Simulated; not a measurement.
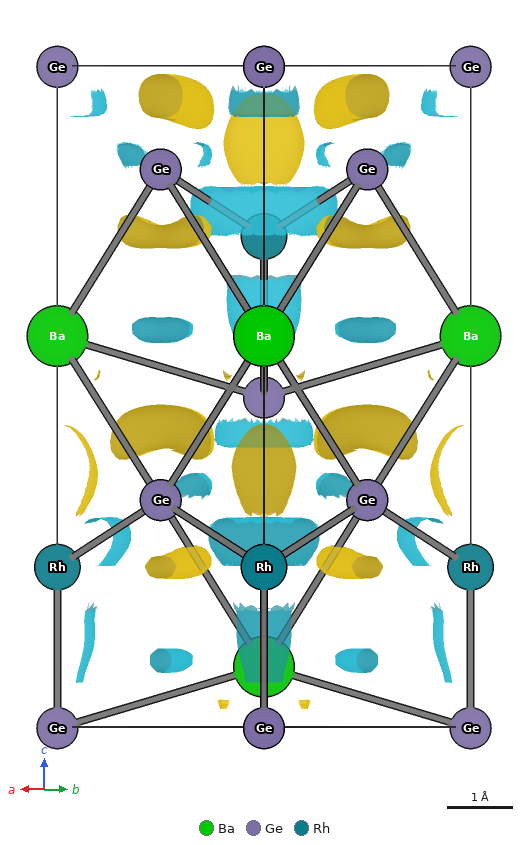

Figure. BaGe3Rh. Density of the crystal less the densities of its Ba sublattice and of the rest (Ge and Rh), each computed alone with the atoms in place (the rest with spin, the Ba sublattice without): yellow surfaces at +0.015 and cyan ones at −0.015 e/Å³, in the conventional cell seen along [110] (the regions close to the nuclei are left out). Cores are masked to 1.0 Å (Ba), 0.8 Å (Ge) and 0.9 Å (Rh).

Space group I4mm; the calculation finds a residual pressure of about −5 GPa at this fixed cell. The cell comes from a database of computed structures, not from a measurement.

Method: DFT LDA, scalar-relativistic, plane waves, PAW.

In a PAW calculation such maps are meaningful between the atoms, not at the nuclei.

```
Ba Ge Rh
1.0
     4.55058    0.00000    0.00000
     0.00000    4.55058    0.00000
     0.00000    0.00000   10.30146
Ba Ge Rh
2 6 2
Direct
  0.50000 0.50000 0.09118
  0.00000 0.00000 0.59118
  0.50000 0.50000 0.49824
  0.00000 0.00000 0.99824
  0.50000 0.00000 0.34306
  0.00000 0.50000 0.84306
  0.00000 0.50000 0.34306
  0.50000 0.00000 0.84306
  0.00000 0.00000 0.24177
  0.50000 0.50000 0.74177
```

Q: Which way does charge flow, and where does it go?

A: Over the whole cell, outside the masked cores, the largest gain, 0.05 e/Å³, lies 1.1 Å from a rhodium nucleus, and the largest loss, 0.04 e/Å³, lies 1.2 Å from a rhodium nucleus and 1.3 Å from a germanium one.
About 0.4 e is rearranged for each Ba atom.
By Bader's partition Ba carries +1.13 e, so it gives electrons to the rest. Among metals such charges hang on how the charge between the atoms is shared out.

Q: What is E(crystal) − E(Ba sublattice) − E(rest) for each Ba atom?

A: E(crystal) − E(Ba sublattice) − E(rest) is −5.2 eV for each Ba atom (negative: bound). The references are the frozen sublattices, not the elements, so this isn't a formation energy. A moment in a sublattice run without spin would make it less negative.

Timing: 3 timed runs behind this took 2.6 to 44 s of wall time each, on 2 threads of Arm Neoverse V2. Launch command: `dft run input.yaml --threads 2 --pin off --max-ram 4096MiB --backend cpu --events-out ev --progress --plain --runs-dir out`. The hosts were shared with other jobs. The program was a development build.
